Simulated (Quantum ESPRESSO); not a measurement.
Consider RbHO (Cmc2_1).

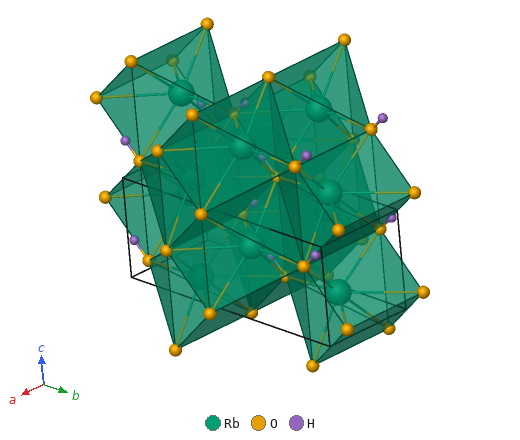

The structure (rubidium teal, oxygen orange, hydrogen purple). 1×1×2 conventional cells are drawn. Some periodic images of atoms are drawn too.

```
Rb O H
1.0
     2.05890   -5.39404    0.00000
     2.05890    5.39404    0.00000
     0.00000    0.00000    4.20269
Rb O H
2 2 2
Cartesian
  2.0589 1.4910 3.1985
  2.0589 -1.4910 1.0972
  2.0589 4.3346 3.0996
  2.0589 -4.3346 0.9983
  2.0589 5.0461 3.7689
  2.0589 -5.0461 1.6676
```

Absorber: atom 3, with 1 H at 0.98 Å, 3 Rb at 2.85 to 2.90 Å, 2 Rb at 3.04 Å and 2 Rb at 3.28 Å (8-fold, site symmetry m). Method: Quantum ESPRESSO XSpectra, LDA, full core hole (charged cell), 12-atom cell with 5.8 Å between holes, 4×4×4 k points, dipole transitions, Lorentzian half width 0.3 eV up to 4 eV, rising linearly to 2.5 eV at 25 eV (counted from xe0, 1.4 eV below the zero used here).

Question: Predict the near-edge structure at the O K edge.

Main maxima up to 24 eV above the zero (height): 2.6 eV (2.34), 5.4 eV (1.82) and 21.7 eV (0.80). A K edge sees empty p states on the absorber. The total-energy difference plus the lowest empty eigenvalue puts the zero at 534.67 eV. One term is added: -8.83 eV, since the hole is spin-paired here and a spin-polarised one costs that much less in the free atom (computed apart). The photon energy is then 525.84 eV. The functional and the charged cell's background leave an error in such absolute values: in the free atom LDA prices this hole 4.1 eV below PBE (computed apart), and PBE is itself good to a few eV.

The O K spectrum (energy from the lowest empty level; intensity scaled to a mean of 1 over the first 20 eV; the points at xe0, where the cut of filled states can leave a spike, are interpolated; polarised curves are means over the symmetry-equivalent atoms):

```
E (eV)  isotropic  ε ∥ x  ε ∥ y  ε ∥ z
  -2.0       0.04   0.03   0.05   0.04
  -0.5       0.08   0.05   0.10   0.09
   1.0       0.40   0.23   0.48   0.48
   2.5       2.26   1.57   3.12   2.09
   4.0       1.71   1.46   1.53   2.15
   5.5       1.81   1.37   1.95   2.11
   7.0       1.30   0.78   1.46   1.66
   8.5       1.03   0.75   1.27   1.06
  10.0       0.75   0.60   0.96   0.71
  11.5       0.69   0.64   0.79   0.63
  13.0       0.70   0.66   0.76   0.67
  14.5       0.71   0.79   0.65   0.70
  16.0       0.74   0.89   0.66   0.67
  17.5       0.73   0.82   0.69   0.66
  19.0       0.75   0.77   0.76   0.72
  20.5       0.78   0.72   0.81   0.82
  22.0       0.80   0.70   0.81   0.87
  23.5       0.78   0.68   0.79   0.86
  25.0       0.75   0.67   0.78   0.82
  26.5       0.74   0.68   0.77   0.76
  28.0       0.71   0.67   0.75   0.71
  29.5       0.67   0.65   0.71   0.66
  31.0       0.63   0.62   0.66   0.61
```

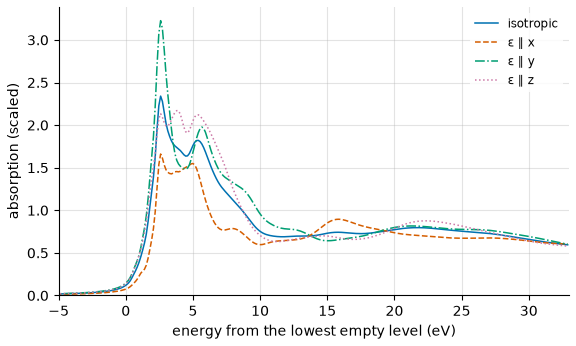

The O K edge.

The holes are only 5.8 Å apart, so the shape is probably not converged with cell size; no larger cell was run here. The structure is a computed Materials Project entry and may be a hypothetical form.

Wall times of the underlying runs (LDA, RbHO, cutoff 50 Ry), on shared hosts:

| program | run | atoms | k-mesh | core hole | hardware | wall time |
| --- | --- | --- | --- | --- | --- | --- |
| Quantum ESPRESSO's pw.x | SCF | 6 | 7×7×6 | – | 4 MPI ranks of Arm Neoverse V2 | 44 s |
| Quantum ESPRESSO's pw.x | SCF | 12 | 4×3×3 | FCH | 4 MPI ranks of Arm Neoverse V2 | 44 s |
| Quantum ESPRESSO's xspectra.x | a stored spectrum broadened anew | 12 | 4×4×4 | FCH | 1 thread of Arm Neoverse V2 | 3.4 s |

Each time is that of one step. Some steps read the files of earlier runs, which need not all be listed here.

[Banner, clock and machine lines of the logs are left out without a mark of their own.]

[Logs are printed without paths, hosts, clocks, repeated set-up lines and the standing remarks that a program may print on its own settings, such as how far it seeks lower states.]

[Hosts, paths, dates, database ids (printed as entryN), source tags and the programs' standing remarks are cut or masked in the printed files.]

[Lists of maxima count a maximum above −3 eV only where it reaches 4 % of the highest in the window and stands out from its surroundings by 2 % of it (1.5 % where it reaches 55 %); shoulders and weaker maxima are passed over, and of the rest the first, up to two pre-edge ones and the few strongest are named.]

[This study's Quantum ESPRESSO runs used version 7.5.]
